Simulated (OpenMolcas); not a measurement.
## Multiconfigurational calculation, with input and output: Ni³⁺

Ni³⁺, among 6 point charges of −1.5 e at 2.01 Å, octahedron (Oh), whose field is part of the energies. Computed at this level: state-averaged SS-CASPT2, IPEA shift 0.25, imaginary shift 0.1 hartree, closed shells 3s 3p correlated, active space 7 electrons in the shell 3d, basis ANO-RCC-VDZP, DKH2 scalar Hamiltonian, spin-orbit coupling by RASSI with atomic mean-field integrals (OpenMolcas).

### Input
```
&GATEWAY
Coord
1

Ni 0.0 0.0 0.0
Basis=ANO-RCC-VDZP
Group=XYZ
NoMove
AngMom=0.0 0.0 0.0
AMFI
XField
3 Angstrom 0
2.010000 0.000000 0.000000 -1.500000
0.000000 2.010000 0.000000 -1.500000
0.000000 0.000000 2.010000 -1.500000
&SEWARD
&RASSCF
FileOrb=start.orb
Symmetry=1
Spin=4
nActEl=7 0 0
Inactive=3 6
Ras2=5 0
CIRoot=10 10 1
SDav=10
CIMx=300
Iter=120 100
PrWF=0.3
OrbListing=Nothing
MaxOrb=0
>>> COPY $Project.JobIph JOB001
&RASSCF
FileOrb=start.orb
Symmetry=1
Spin=2
nActEl=7 0 0
Inactive=3 6
Ras2=5 0
CIRoot=40 40 1
SDav=40
CIMx=300
Iter=120 100
PrWF=0.3
OrbListing=Nothing
MaxOrb=0
>>> COPY $Project.JobIph JOB002
&RASSI
NrOfJobIphs=2 10 40
1 2 3 4 5 6 7 8 9 10
1 2 3 4 5 6 7 8 9 10 11 12 13 14 15 16 17 18 19 20 21 22 23 24 25 26 27
28 29 30 31 32 33 34 35 36 37 38 39 40
IphNames
JOB001
JOB002
EJob
SpinOrbit
DIPRint=1.0
SOCoupling=1000.0
Subsets=2
Property=9
'ANGMOM' 1 'ANGMOM' 2 'ANGMOM' 3 'MLTPL  1' 1 'MLTPL  1' 2 'MLTPL  1' 3
'AMFI' 1 'AMFI' 2 'AMFI' 3
SOProperty=3
'ANGMOM' 1 'ANGMOM' 2 'ANGMOM' 3
>>> COPY JOB001 $Project.JobIph
&CASPT2
Multistate=10 1 2 3 4 5 6 7 8 9 10
NoMult
Frozen=2 3
IPEA=0.25
Imaginary=0.1
MaxIter=60
WThr=0.0 0.3 0.05
PrWF=0.5
NoMix
>>> COPY JOB002 $Project.JobIph
&CASPT2
Multistate=40 1 2 3 4 5 6 7 8 9 10 11 12 13 14 15 16 17 18 19 20 21 22
23 24 25 26 27 28 29 30 31 32 33 34 35 36 37 38 39 40
NoMult
Frozen=2 3
IPEA=0.25
Imaginary=0.1
MaxIter=60
WThr=0.0 0.3 0.05
PrWF=0.5
NoMix
```

The file start.orb holds starting orbitals from an earlier step. A driver script formed the levels outside the program, from RASSI's spin-orbit matrix and the CASPT2 energies (for multi-state variants, the effective Hamiltonian), averaged over the components of each term or state. The log and the time are those of the CASPT2 step.

Command:
```bash
OMP_NUM_THREADS=1 MOLCAS_MEM=1689 MOLCAS_PROJECT=a pymolcas a.inp > a.log  # once for each step of the input, in one work folder
```

### The program's output (extracts)
```
--- CASPT2 ---
Orbital specifications:
      -----------------------

      Symmetry species                           1   2
                                                ag  au
      Frozen orbitals                            2   3
      Inactive orbitals                          1   3
      Active orbitals                            5   0
      Secondary orbitals                         7  13
      Deleted orbitals                           0   0
      Number of basis functions                 15  19
Type of calculation                        SS-CASPT2
      Fock operator                              state-specific
      IPEA shift                                 0.25
      Real shift                                 0.00
      Imaginary shift                            0.10
      The input orbitals will be transformed to quasi-canonical
Reference energy:       -1524.0676846102
      E2 (Non-variational):      -0.3690563514
      Shift correction:          -0.0000827366
      E2 (Variational):          -0.3691390881
      Total energy:           -1524.4368236983
      Residual norm:              0.0000002496
      Reference weight:           0.95205
      Contributions to the CASPT2 correlation energy
      Active & Virtual Only:         -0.1472705232
      One Inactive Excited:          -0.1648713639
      Two Inactive Excited:          -0.0569144643
Reference energy:       -1524.0676846102
      E2 (Non-variational):      -0.3690552943
      Shift correction:          -0.0000827354
      E2 (Variational):          -0.3691380297
      Total energy:           -1524.4368226399
      Residual norm:              0.0000002497
      Reference weight:           0.95205
      Contributions to the CASPT2 correlation energy
      Active & Virtual Only:         -0.1472699071
      One Inactive Excited:          -0.1648710454
      Two Inactive Excited:          -0.0569143419
::    CASPT2 Root  1     Total energy:  -1524.43682370
::    CASPT2 Root  2     Total energy:  -1524.43682264
::    CASPT2 Root  3     Total energy:  -1524.43698634
::    CASPT2 Root  4     Total energy:  -1524.42643521
::    CASPT2 Root  5     Total energy:  -1524.42564953
::    CASPT2 Root  6     Total energy:  -1524.42584892
::    CASPT2 Root  7     Total energy:  -1524.41050194
::    CASPT2 Root  8     Total energy:  -1524.34441920
::    CASPT2 Root  9     Total energy:  -1524.34432667
::    CASPT2 Root 10     Total energy:  -1524.34436247
--- CASPT2 ---
Orbital specifications:
      -----------------------

      Symmetry species                           1   2
                                                ag  au
      Frozen orbitals                            2   3
      Inactive orbitals                          1   3
      Active orbitals                            5   0
      Secondary orbitals                         7  13
      Deleted orbitals                           0   0
      Number of basis functions                 15  19
Type of calculation                        SS-CASPT2
      Fock operator                              state-specific
      IPEA shift                                 0.25
      Real shift                                 0.00
      Imaginary shift                            0.10
      The input orbitals will be transformed to quasi-canonical
Reference energy:       -1523.9685898658
      E2 (Non-variational):      -0.3756431918
      Shift correction:          -0.0000835889
      E2 (Variational):          -0.3757267807
      Total energy:           -1524.3443166465
      Residual norm:              0.0000001576
      Reference weight:           0.95122
      Contributions to the CASPT2 correlation energy
      Active & Virtual Only:         -0.1493342427
      One Inactive Excited:          -0.1680494924
      Two Inactive Excited:          -0.0582594567
Reference energy:       -1523.9685898658
      E2 (Non-variational):      -0.3756540064
      Shift correction:          -0.0000835974
      E2 (Variational):          -0.3757376038
      Total energy:           -1524.3443274696
      Residual norm:              0.0000001575
      Reference weight:           0.95122
      Contributions to the CASPT2 correlation energy
      Active & Virtual Only:         -0.1493353554
      One Inactive Excited:          -0.1680592885
      Two Inactive Excited:          -0.0582593624
::    CASPT2 Root  1     Total energy:  -1524.34431665
::    CASPT2 Root  2     Total energy:  -1524.34432747
::    CASPT2 Root  3     Total energy:  -1524.34305496
::    CASPT2 Root  4     Total energy:  -1524.34308174
::    CASPT2 Root  5     Total energy:  -1524.34306583
::    CASPT2 Root  6     Total energy:  -1524.34189960
::    CASPT2 Root  7     Total energy:  -1524.34186336
::    CASPT2 Root  8     Total energy:  -1524.34186215
::    CASPT2 Root  9     Total energy:  -1524.33929022
::    CASPT2 Root 10     Total energy:  -1524.32331229
::    CASPT2 Root 11     Total energy:  -1524.32325045
::    CASPT2 Root 12     Total energy:  -1524.32347072
::    CASPT2 Root 13     Total energy:  -1524.30932970
::    CASPT2 Root 14     Total energy:  -1524.30931400
::    CASPT2 Root 15     Total energy:  -1524.30932884
::    CASPT2 Root 16     Total energy:  -1524.30812321
::    CASPT2 Root 17     Total energy:  -1524.30816670
::    CASPT2 Root 18     Total energy:  -1524.30807124
::    CASPT2 Root 19     Total energy:  -1524.30560782
::    CASPT2 Root 20     Total energy:  -1524.30599701
::    CASPT2 Root 21     Total energy:  -1524.30162037
::    CASPT2 Root 22     Total energy:  -1524.30160477
::    CASPT2 Root 23     Total energy:  -1524.30163917
::    CASPT2 Root 24     Total energy:  -1524.30577802
::    CASPT2 Root 25     Total energy:  -1524.30535011
::    CASPT2 Root 26     Total energy:  -1524.30172892
::    CASPT2 Root 27     Total energy:  -1524.30181612
::    CASPT2 Root 28     Total energy:  -1524.30180018
::    CASPT2 Root 29     Total energy:  -1524.22757648
::    CASPT2 Root 30     Total energy:  -1524.22756426
```

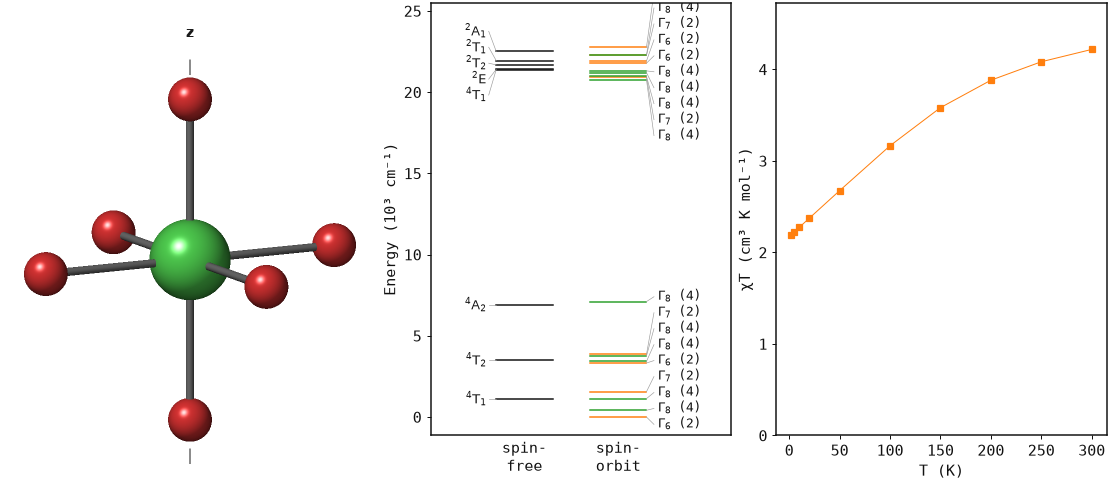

Ni³⁺ (3d⁷) among 6 point charges of −1.5 e at 2.01 Å, arranged as: octahedron (Oh), with its levels and susceptibility. Labels give the representation in O, Td, D4 or D3 as the site allows (double group for half-integer spin) where it could be assigned and, in brackets, the degeneracy; spin-free states, where drawn, share the zero of the spin-orbit levels. Powder susceptibility by Van Vleck's formula. The ground level is Γ₆, a Kramers doublet, 100 % from states of spin multiplicity 4. Its principal g values are 4.82, 4.82 and 4.82, isotropic. The next level lies at 414 cm⁻¹ (Γ₈). The lowest spin-free state is ⁴T₁, from the free-ion F term; of the same spin there follow at 2,390 cm⁻¹ (⁴T₂), 5,790 cm⁻¹ (⁴A₂) and 20,300 cm⁻¹ (⁴T₁) above it. χT is 2.19 cm³ K mol⁻¹ at 2 K and 4.22 at 300 K, an effective moment of 5.81 μB.

### Results in brief

```
                                 quantity                      value
                                  outcome                  converged
      energy of the lowest spin-free term        −1524.43688 hartree
    energy of the lowest spin-orbit level        −1524.44185 hartree
                CASPT2 correlation energy            −0.3692 hartree
largest spread among components of a term                 172.4 cm⁻¹
                  lowest reference weight                      0.946
                                 hardware  1 CPU thread, shared host
                                wall time                        3 s
```

### Remarks

The components of ⁴T2, which symmetry makes degenerate, are split by 172 cm⁻¹ in CASPT2, and those of 2 more by over 50 cm⁻¹. This is an artefact; the levels of such states rest on averages and are uncertain by about as much. Caveats: point charges lack covalency, field too small at true ligand charges; small active space favours high spin, ground spin may be wrong.
